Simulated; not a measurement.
**Single-point calculation of Hf$_{20}$SN$_{20}$O$_{7}$ (charge −1) (part 1 of 2)**

The run: single-point calculation of Hf$_{20}$SN$_{20}$O$_{7}$ (defect cell, 48 atoms in the cell, total charge −1). Method and program: DFT PBE, scalar-relativistic, plane waves, PAW, spin-polarised.

The structure derives from a Materials Project entry.

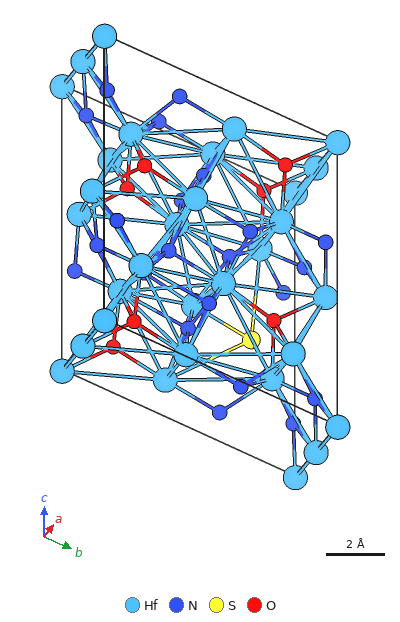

**Figure 1.** The structure as given in the input (ball-and-stick view of the cell of the calculation, seen at an oblique angle). An atom can appear more than once, as a periodic image.

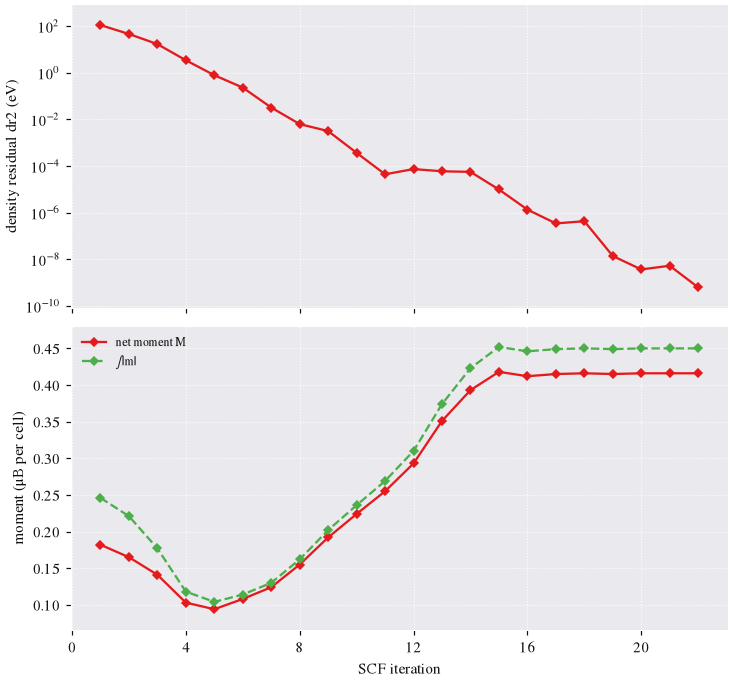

**Figure 2.** Convergence of the self-consistent field: density residual dr2 and magnetic moment against the SCF iteration. The residual falls almost steadily, with no more than small rises. The net moment goes from 0.2 to 0.4 μB per cell.

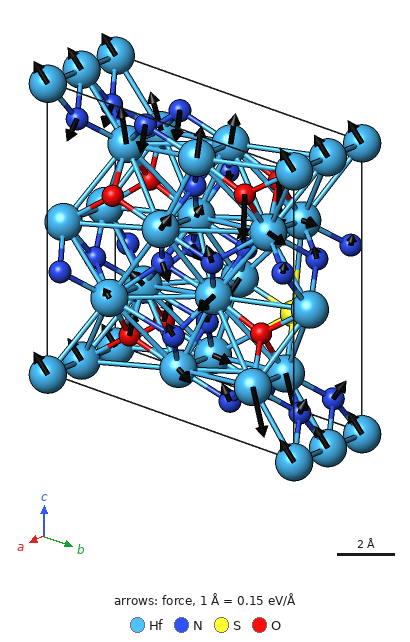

**Figure 3.** Forces on the atoms as black arrows (ball-and-stick view of the cell of the calculation, seen slightly off an axis); the smallest are left out. The largest act on Hf8 (0.28 eV/Å); O42 (0.27 eV/Å); Hf7 (0.27 eV/Å); O44 (0.24 eV/Å), among others. Atoms are counted from 1 in the order of the input and aren't labelled in the picture. 

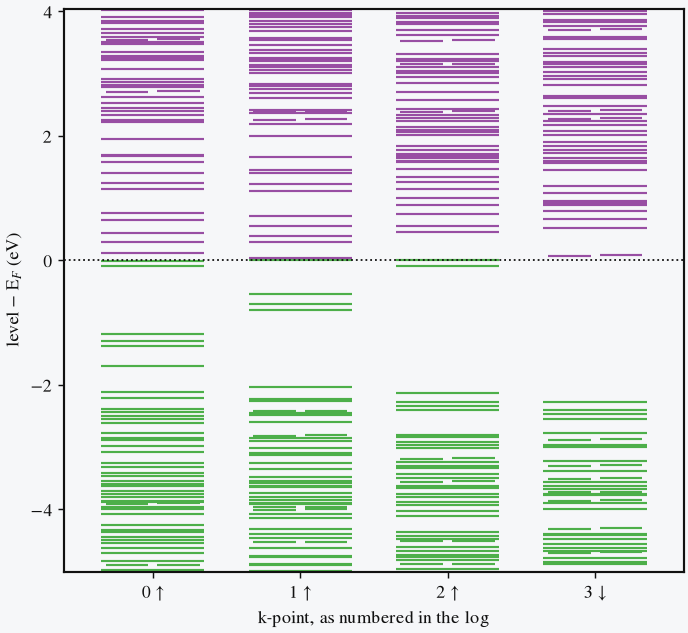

**Figure 4.** Kohn–Sham levels near the Fermi level (dotted) at the few k-points that the log prints; levels within 0.02 eV of each other stand side by side. The system is metallic on the full mesh.

The input and output of the run follow.

**The input**
```yaml
crystal:
  lattice:
    - [0.0, -6.13496, 0.0]
    - [2.777507, 1.53374, 8.786681]
    - [-10.419142, 0.0, 0.0]
  atoms:
    - { symbol: Hf, position: [0.1063639915, 0.4255314503, 0.1020259456] }
    - { symbol: Hf, position: [0.3605940281, 0.4287070938, 0.6046370485] }
    - { symbol: Hf, position: [0.6052583888, 0.4232794844, 0.1021428214] }
    - { symbol: Hf, position: [0.852325882, 0.4197424059, 0.6052719877] }
    - { symbol: Hf, position: [0.2031199851, 0.8146204708, 0.6914793728] }
    - { symbol: Hf, position: [0.7031413926, 0.8145694626, 0.6984100206] }
    - { symbol: Hf, position: [0.4604996752, 0.8193588037, 0.1914999425], spin: 0.2 }
    - { symbol: Hf, position: [0.9496369679, 0.8205613039, 0.1925775123], spin: 0.2 }
    - { symbol: Hf, position: [0.0474021615, 0.1993937514, 0.8013058833] }
    - { symbol: Hf, position: [0.5512964276, 0.197441344, 0.8021844296] }
    - { symbol: Hf, position: [0.3013539853, 0.1965556777, 0.2941363622] }
    - { symbol: Hf, position: [0.7971903864, 0.196085618, 0.2962338168] }
    - { symbol: Hf, position: [0.1330794041, 0.5416454188, 0.4035248282], spin: 0.2 }
    - { symbol: Hf, position: [0.3931988933, 0.5769699917, 0.9027418526] }
    - { symbol: Hf, position: [0.6439433561, 0.5768743401, 0.4025868542] }
    - { symbol: Hf, position: [0.8951982121, 0.578341079, 0.9018378726] }
    - { symbol: Hf, position: [0.0015607673, 0.002422569, -0.0062754702] }
    - { symbol: Hf, position: [0.4990948396, 0.0009332765, -0.0068606948] }
    - { symbol: Hf, position: [0.2561012969, 0.0292371314, 0.5100647262], spin: 0.2 }
    - { symbol: Hf, position: [0.7479736185, -0.0038175334, 0.4920698078] }
    - { symbol: "N", position: [0.1221686982, 0.492250908, 0.7555988359] }
    - { symbol: "N", position: [0.6249907207, 0.4961885668, 0.755476797] }
    - { symbol: "N", position: [0.3690453302, 0.4752519427, 0.2554727997] }
    - { symbol: "N", position: [0.8673264419, 0.4751890963, 0.2555881019] }
    - { symbol: "N", position: [0.0108779845, 0.0544629443, 0.363598688] }
    - { symbol: "N", position: [0.2635362032, 0.0581381265, 0.8669290253] }
    - { symbol: "N", position: [0.5163652144, 0.0590862064, 0.3662233087] }
    - { symbol: "N", position: [0.7647020613, 0.0561108962, 0.8661828234] }
    - { symbol: "N", position: [0.0864895085, 0.3388304586, 0.4507586742] }
    - { symbol: "N", position: [0.3381024223, 0.3555910284, 0.9437684787] }
    - { symbol: "N", position: [0.5873980418, 0.352987996, 0.4443301571] }
    - { symbol: "N", position: [0.8383500493, 0.3537668363, 0.9425045462] }
    - { symbol: "N", position: [0.1618536601, 0.6485371676, 0.0619116087] }
    - { symbol: "N", position: [0.4118799255, 0.6453096799, 0.5638504527] }
    - { symbol: "N", position: [0.6621889246, 0.6483183405, 0.0637376447] }
    - { symbol: "N", position: [0.9103551979, 0.64404673, 0.563372238] }
    - { symbol: "N", position: [0.237743977, 0.9504940585, 0.122802065] }
    - { symbol: "N", position: [0.4871025658, 0.9525972434, 0.6278420294] }
    - { symbol: "N", position: [0.7378948306, 0.9526118785, 0.1224464014] }
    - { symbol: "N", position: [0.9880453973, 0.9528255224, 0.6274824017] }
    - { symbol: S, position: [0.1961037808, 0.7782963642, 0.3593294603], spin: 0.2 }
    - { symbol: O, position: [0.4445126623, 0.7869156052, 0.8433804106] }
    - { symbol: O, position: [0.6954656012, 0.7838816539, 0.340908123] }
    - { symbol: O, position: [0.9484138105, 0.7872594445, 0.844337998] }
    - { symbol: O, position: [0.0524563569, 0.211678136, 0.1482471727] }
    - { symbol: O, position: [0.3080925257, 0.2255524638, 0.6644205996] }
    - { symbol: O, position: [0.5530862173, 0.2107012867, 0.1481466553] }
    - { symbol: O, position: [0.8011624742, 0.2106367384, 0.6519463277] }
magnetization:
  spin_polarized: true
total_charge: -1
basis:
  ecutwfc: 420
  fft_grid_basis: typed
kpoints:
  mp_grid: { grid: [2, 2, 1] }
hamiltonian:
  xc: pbe
  pseudopotentials: { kind: paw }
scf:
  occupations: { method: gaussian, width: 0.05 }
output:
  forces: true
  stress: false
  eigenvalues: true
  bader: true
  write_density: true
  volumetric_format: npy
  populations: true
```

Command:
```bash
dft run input.yaml --threads 4 --pin off --max-ram 10240MiB --backend cpu --events-out ev --progress --plain --runs-dir out
```

**Output**
```
Engine: dft, x86_64-unknown-linux-gnu
Pseudopotentials: kind: paw
Pseudopotential: Hf, paw, valence charge 26, recommended cutoff 420 eV (normal), Hf.paw
Pseudopotential: N, paw, valence charge 5, recommended cutoff 420 eV (normal), N.paw
Pseudopotential: S, paw, valence charge 6, recommended cutoff 420 eV (normal), S.paw
Pseudopotential: O, paw, valence charge 6, recommended cutoff 420 eV (normal), O.paw
Functional definition: PBE
  parameter kappa = 0.804
  parameter beta = 0.06672455060314922
  exchange = pbe_x(kappa = kappa, mu = beta*pi^2/3)
  correlation = pbe_c(beta = beta)
Crystal: 48 atoms, lattice volume = 561.654 Å³
Basis set: ecut = 420 eV, 10975 PW (Γ), exchange–correlation on 90×128×144 points (8 copies of the dense FFT grid, shifted against one another)
Bands: 402, of which v1, the nominal top of the filled ones, is band 335 counted from 1 (334 counted from 0)
Symmetry: 1 space group operations
Space group: P1 (ITA 1), of the structure as read, at distance tolerance 8.3e-5 Å
Magnetic group: BNS 1.1 (UNI 1), of the structure as read, at distance tolerance 8.3e-5 Å
k-points: 4
Non-local potential: Hf, projectors of the file, l = 0: 3, l = 1: 2, l = 2: 2, l = 3: 3
Non-local potential: N, projectors of the file, l = 0: 2, l = 1: 2, l = 2: 1
Non-local potential: S, projectors of the file, l = 0: 2, l = 1: 2, l = 2: 2
Non-local potential: O, projectors of the file, l = 0: 2, l = 1: 2, l = 2: 1
PAW form: soft (Blöchl's): semilocal exchange-correlation on the pseudo side does not see the compensation charge
PAW one-centre angular grid: Hf, 590 points (default); XC on 64 Gauss nodes
PAW one-centre angular grid: N, 110 points (default); XC on 64 Gauss nodes
PAW one-centre angular grid: S, 110 points (default); XC on 64 Gauss nodes
PAW one-centre angular grid: O, 110 points (default); XC on 64 Gauss nodes
Initial density: superposition of atomic densities (chi_scale 0.1, normalization cell, long waves kept (reshape's long-wave potential 0.49 eV rms))
Starting moments: Σ|m| = 1 μB on 5 of 48 sites
Initial wavefunctions: pseudopotential atomic-orbital guess
Functional: x = pbe(κ = 0.804, μ = 0.2195149727645171), c = pbe(β = 0.06672455060314922)
SCF iter   1: F=—  HF=-327055.783708 eV  |F-HF|=—  |Δ(HF+E_count)|=         —  Δρ=5.49e-2 (↑5.46e-2 ↓5.49e-2)  dr2=1.11e2  dr2_m=2.22e-2  M=0.182 μB ∫|m|=0.246 μB  β_m=0.30  ethr=3.10e-3  ⟨swp⟩=5.0  Hψ=9491  notcnv=0  defer=262
Mixer restart at iter 1: flushing history
preconditioner: auto → Kerker (q_TF=auto, 2.809 Å⁻¹)  [metal: Δε(μ)=0.019 eV  Ē_g=17.874 eV  σ=0.050 eV  W_gap=0.21  n_scr=222 (ndim 8)  ℏωp=39.3 eV  f_vac=0.000  D(μ)=17.52/eV (n_scr^D=126)]
spin=Collinear: Kerker preconditioning applied to the charge; magnetization (m = ρ↑ − ρ↓) channel mixes plain (no charge-response kernel on spin).
SCF iter   2: F=—  HF=-327044.762477 eV  |F-HF|=—  |Δ(HF+E_count)|=    1.10e1  Δρ=2.99e-2 (↑2.95e-2 ↓2.99e-2)  dr2=4.61e1  dr2_m=1.14e-2  M=0.165 μB ∫|m|=0.221 μB  β_m=0.45  ethr=3.10e-3  ⟨swp⟩=2.0  Hψ=5798  notcnv=0  defer=482
SCF iter   3: F=—  HF=-327040.033096 eV  |F-HF|=—  |Δ(HF+E_count)|=    4.73e0  Δρ=1.47e-2 (↑1.45e-2 ↓1.47e-2)  dr2=1.70e1  dr2_m=1.42e-3  M=0.141 μB ∫|m|=0.177 μB  β_m=0.66  ethr=3.10e-3  ⟨swp⟩=2.0  Hψ=4025  notcnv=0  defer=483
SCF iter   4: F=—  HF=-327036.824264 eV  |F-HF|=—  |Δ(HF+E_count)|=    3.21e0  Δρ=6.16e-3 (↑6.16e-3 ↓6.10e-3)  dr2=3.45e0  dr2_m=1.93e-4  M=0.103 μB ∫|m|=0.118 μB  β_m=0.69  ethr=2.54e-3  ⟨swp⟩=2.1  Hψ=3812  notcnv=0  defer=483
SCF iter   5: F=—  HF=-327036.359907 eV  |F-HF|=—  |Δ(HF+E_count)|=   4.64e-1  Δρ=3.65e-3 (↑3.65e-3 ↓3.65e-3)  dr2=7.87e-1  dr2_m=1.61e-4  M=0.094 μB ∫|m|=0.104 μB  β_m=0.76  ethr=5.15e-4  ⟨swp⟩=3.2  Hψ=5804  notcnv=0  defer=464
SCF iter   6: F=—  HF=-327036.417197 eV  |F-HF|=—  |Δ(HF+E_count)|=   5.73e-2  Δρ=1.98e-3 (↑1.98e-3 ↓1.97e-3)  dr2=2.32e-1  dr2_m=2.12e-5  M=0.108 μB ∫|m|=0.114 μB  β_m=0.65  ethr=1.18e-4  ⟨swp⟩=2.0  Hψ=5888  notcnv=0  defer=464
preconditioner: auto → Resta (q_TF=auto, 2.809 Å⁻¹)  ε∞=6.0  [insulator: Δε(μ)=0.093 eV  Ē_g=17.583 eV  σ=0.050 eV  W_gap=0.60  n_scr=222 (ndim 8)  ℏωp=39.3 eV  f_vac=0.004  D(μ)=19.31/eV (n_scr^D=152)  ε∞_Penn≈6.0]
spin=Collinear: Resta preconditioning applied to the charge; magnetization (m = ρ↑ − ρ↓) channel mixes plain (no charge-response kernel on spin).
SCF iter   7: F=—  HF=-327036.325452 eV  |F-HF|=—  |Δ(HF+E_count)|=   9.17e-2  Δρ=9.05e-4 (↑9.05e-4 ↓8.89e-4)  dr2=3.23e-2  dr2_m=2.60e-5  M=0.124 μB ∫|m|=0.130 μB  β_m=0.74  ethr=3.46e-5  ⟨swp⟩=2.0  Hψ=5876  notcnv=0  defer=464
SCF iter   8: F=—  HF=-327036.333955 eV  |F-HF|=—  |Δ(HF+E_count)|=   8.50e-3  Δρ=4.18e-4 (↑4.18e-4 ↓4.07e-4)  dr2=6.31e-3  dr2_m=2.73e-5  M=0.155 μB ∫|m|=0.162 μB  β_m=0.86  ethr=4.83e-6  ⟨swp⟩=2.0  Hψ=5815  notcnv=0  defer=464
SCF iter   9: F=—  HF=-327036.335893 eV  |F-HF|=—  |Δ(HF+E_count)|=   1.94e-3  Δρ=3.75e-4 (↑3.75e-4 ↓3.65e-4)  dr2=3.16e-3  dr2_m=2.96e-5  M=0.192 μB ∫|m|=0.202 μB  β_m=0.75  ethr=9.43e-7  ⟨swp⟩=2.0  Hψ=5823  notcnv=0  defer=464
SCF iter  10: F=—  HF=-327036.335174 eV  |F-HF|=—  |Δ(HF+E_count)|=   7.19e-4  Δρ=1.51e-4 (↑1.51e-4 ↓1.23e-4)  dr2=3.68e-4  dr2_m=4.20e-5  M=0.224 μB ∫|m|=0.236 μB  β_m=0.72  ethr=4.73e-7  ⟨swp⟩=2.0  Hψ=5978  notcnv=0  defer=464
SCF iter  11: F=—  HF=-327036.335377 eV  |F-HF|=—  |Δ(HF+E_count)|=   2.03e-4  Δρ=9.99e-5 (↑9.82e-5 ↓9.99e-5)  dr2=4.45e-5  dr2_m=4.05e-5  M=0.255 μB ∫|m|=0.269 μB  β_m=0.86  ethr=5.50e-8  ⟨swp⟩=3.0  Hψ=5414  notcnv=0  defer=464
SCF iter  12: F=—  HF=-327036.335562 eV  |F-HF|=—  |Δ(HF+E_count)|=   1.85e-4  Δρ=1.14e-4 (↑1.14e-4 ↓8.44e-5)  dr2=7.42e-5  dr2_m=4.13e-5  M=0.293 μB ∫|m|=0.310 μB  β_m=0.93  ethr=6.65e-9  ⟨swp⟩=3.0  Hψ=6425  notcnv=0  defer=464
SCF iter  13: F=—  HF=-327036.335838 eV  |F-HF|=—  |Δ(HF+E_count)|=   2.75e-4  Δρ=8.67e-5 (↑8.67e-5 ↓7.66e-5)  dr2=5.97e-5  dr2_m=2.19e-5  M=0.351 μB ∫|m|=0.374 μB  β_m=0.96  ethr=6.65e-9  ⟨swp⟩=3.0  Hψ=6150  notcnv=0  defer=464
SCF iter  14: F=—  HF=-327036.335980 eV  |F-HF|=—  |Δ(HF+E_count)|=   1.42e-4  Δρ=5.72e-5 (↑5.72e-5 ↓3.88e-5)  dr2=5.64e-5  dr2_m=5.04e-6  M=0.393 μB ∫|m|=0.423 μB  β_m=0.98  ethr=6.65e-9  ⟨swp⟩=2.9  Hψ=6046  notcnv=0  defer=464
SCF iter  15: F=—  HF=-327036.336001 eV  |F-HF|=—  |Δ(HF+E_count)|=   2.17e-5  Δρ=2.39e-5 (↑2.39e-5 ↓2.27e-5)  dr2=9.89e-6  dr2_m=9.55e-7  M=0.418 μB ∫|m|=0.452 μB  β_m=0.79  ethr=6.65e-9  ⟨swp⟩=2.8  Hψ=5865  notcnv=0  defer=464
SCF iter  16: F=—  HF=-327036.335993 eV  |F-HF|=—  |Δ(HF+E_count)|=   8.26e-6  Δρ=9.79e-6 (↑8.56e-6 ↓9.79e-6)  dr2=1.36e-6  dr2_m=2.19e-7  M=0.412 μB ∫|m|=0.446 μB  β_m=0.74  ethr=1.48e-9  ⟨swp⟩=3.0  Hψ=6134  notcnv=0  defer=464
SCF iter  17: F=—  HF=-327036.335994 eV  |F-HF|=—  |Δ(HF+E_count)|=   5.83e-7  Δρ=5.82e-6 (↑4.55e-6 ↓5.82e-6)  dr2=3.47e-7  dr2_m=8.63e-8  M=0.415 μB ∫|m|=0.449 μB  β_m=0.87  ethr=2.03e-10  ⟨swp⟩=2.2  Hψ=5858  notcnv=0  defer=464
SCF iter  18: F=—  HF=-327036.335994 eV  |F-HF|=—  |Δ(HF+E_count)|=   4.46e-7  Δρ=4.54e-6 (↑4.54e-6 ↓2.57e-6)  dr2=4.32e-7  dr2_m=2.52e-8  M=0.416 μB ∫|m|=0.450 μB  β_m=0.69  ethr=5.19e-11  ⟨swp⟩=2.0  Hψ=5904  notcnv=0  defer=464
SCF iter  19: F=—  HF=-327036.335994 eV  |F-HF|=—  |Δ(HF+E_count)|=   9.84e-8  Δρ=1.59e-6 (↑1.59e-6 ↓1.44e-6)  dr2=1.39e-8  dr2_m=9.68e-9  M=0.415 μB ∫|m|=0.449 μB  β_m=0.85  ethr=5.19e-11  ⟨swp⟩=2.0  Hψ=5893  notcnv=0  defer=464
SCF iter  20: F=—  HF=-327036.335994 eV  |F-HF|=—  |Δ(HF+E_count)|=   5.04e-8  Δρ=8.96e-7 (↑8.96e-7 ↓7.09e-7)  dr2=3.69e-9  dr2_m=2.59e-9  M=0.416 μB ∫|m|=0.450 μB  β_m=0.90  ethr=2.08e-12  ⟨swp⟩=2.8  Hψ=5934  notcnv=0  defer=464
SCF iter  21: F=—  HF=-327036.335994 eV  |F-HF|=—  |Δ(HF+E_count)|=   9.20e-9  Δρ=6.47e-7 (↑6.47e-7 ↓3.96e-7)  dr2=5.32e-9  dr2_m=7.67e-10  M=0.416 μB ∫|m|=0.450 μB  β_m=0.85  ethr=1.00e-12  ⟨swp⟩=9.0  Hψ=15554  notcnv=0
SCF iter  22: F=-327036.335994 eV  HF=-327036.335994 eV  |F-HF|=5.24e-10  |Δ(HF+E_count)|=   2.10e-9  Δρ=2.15e-7 (↑2.15e-7 ↓1.21e-7)  dr2=6.27e-10  dr2_m=9.00e-11  M=0.416 μB ∫|m|=0.450 μB  ethr=1.00e-12  ⟨swp⟩=3.0  Hψ=7362  notcnv=0
SCF 1 converged in 22 iterations: F = -327036.335994 eV  dr2 = 6.27e-10
  greatest PAW one-centre occupation: 0.999 electrons in one spin orbital (limit 2), on the Hf atom at site 16 (counted from 0), in its partial waves of l = 0
SCF converged after 22 iterations
Magnetization: 0.4161 μB (334.7081 up, 334.2919 down)
Absolute magnetization: 0.4542 μB (∫|ρ↑−ρ↓|, with the PAW one-centre terms)
Spin contamination: 0.0071 ħ² per cell (⟨S²⟩ above its minimum at these occupations)
Per-site moments (μB) at R_I (Å): [(0.007444457806651019, 0.8925219996815925), (0.0021356524669664118, 0.8821711469925699), (0.005005502009816392, 0.8879110781887131), (0.0016981594017160273, 0.8764613458717091), (0.0021433991370304085, 0.9137828919755696), (0.0032690027313868456, 0.918980675842334), (0.013983494321896951, 0.903780421660873), (0.01703418595438513, 0.9042509672032689), (0.007640901731915382, 0.8971850481788518), (0.003663435395594235, 0.8950671607489558), (0.0033491183582325472, 0.9007958892896547), (0.0020863775447965607, 0.9069783167157862), (0.0012990056856865104, 0.8544227668514739), (0.012136275701555316, 0.8835543849268814), (0.0019795821264007416, 0.8931968600350262), (0.0123594129932035, 0.8795458025977181), (0.012019112314655534, 0.8691083300182649), (0.008932719432423504, 0.8714612411061705), (0.002251250270237873, 0.8358344911972593), (0.002155161501344861, 0.8702316950176675), (0.000776451671987688, 0.8795458025977181), (6.640038711778245e-5, 0.8797801113218422), (0.0029014264575444254, 0.8833483271027837), (0.004112037498875865, 0.8767966028224158), (0.0006606608619153079, 0.9069986200022583), (0.0005501532810936217, 0.8974638327267763), (0.0013320958724205739, 0.9052413272849338), (0.0004075941798182134, 0.9004086964710023), (0.0010067422838163447, 0.8544227668514739), (0.0016775229656385935, 0.9066963356728552), (6.0053080319910725e-5, 0.9081430926927724), (0.0018924891292524664, 0.912267433523628), (-0.002749285170857451, 0.9097463262178589), (-0.0002385977113964847, 0.8920312606870833), (-0.003031921022831936, 0.9182513548607341), (0.0003443839893830235, 0.9140111723850616), (-0.001783039405486116, 0.8988749068481555), (0.0012709280773744525, 0.9090818143850897), (-0.0016145926867190223, 0.8984564117036491), (0.0007421706227765709, 0.9079217683998468), (0.0012266855000289728, 0.9738664450573791), (0.005035120064842616, 0.8720596553518871), (0.0005694182796003526, 0.8702316950176675), (0.005039214765832156, 0.8744305964215642), (0.0025857996238061905, 0.8691083300182649), (0.0005622321622595505, 0.8358344911972593), (0.0025456580093022006, 0.8714612411061705), (0.0006965875016648115, 0.8764613458717091)]
Free energy (F): -327036.335994 eV
Harris-Foulkes:  -327036.335994 eV  (|F-HF|=5.24e-10)
Internal energy: -327036.316422 eV  (E = F + TS)
E sigma→0 (E₀):  -327036.326208 eV
Entropy (-TS):   -0.019572 eV (-0.408 meV/atom)
Fermi energy:    20.341016 eV
--- Per-component energies (eV) ---
  E_band       = 1980.286387
  E_kinetic    = 12461.669594
  E_local      = -107044.948957  (includes V_loc(G=0)·N_el)
  E_nonlocal   = -23587.045323
  E_hartree    = 49990.000135
  E_xc         = -7852.920685
  E_vxc        = -7648.734633  (∫ρ·V_xc dr)
  E_paw        = -142809.901388  (= ΣΔE_a)
  E_vpaw       = 27819.326304  (= ΣTr[D̂ρ^β])
  E_aug_tail   = 0.019226  (compensation charges beyond the density's cutoff)
  E_ewald      = -108193.189024
  E_smearing   = -0.019572  (= −TS)
  E_closure    = 0.000000  (closes the sum)
  E_deformation_potential = -27.258680  (in the stress; not in F)
  Σ components = -327036.335994   (vs F -327036.335994, Δ=0.00e0)
```

Time and hardware: the run behind this (48 atoms in its input) needed 2.4 min (wall time) on 4 threads of Intel Xeon 6975P-C (Granite Rapids), with a peak memory of 4.4 GiB. The host was shared, and the program was a development build.
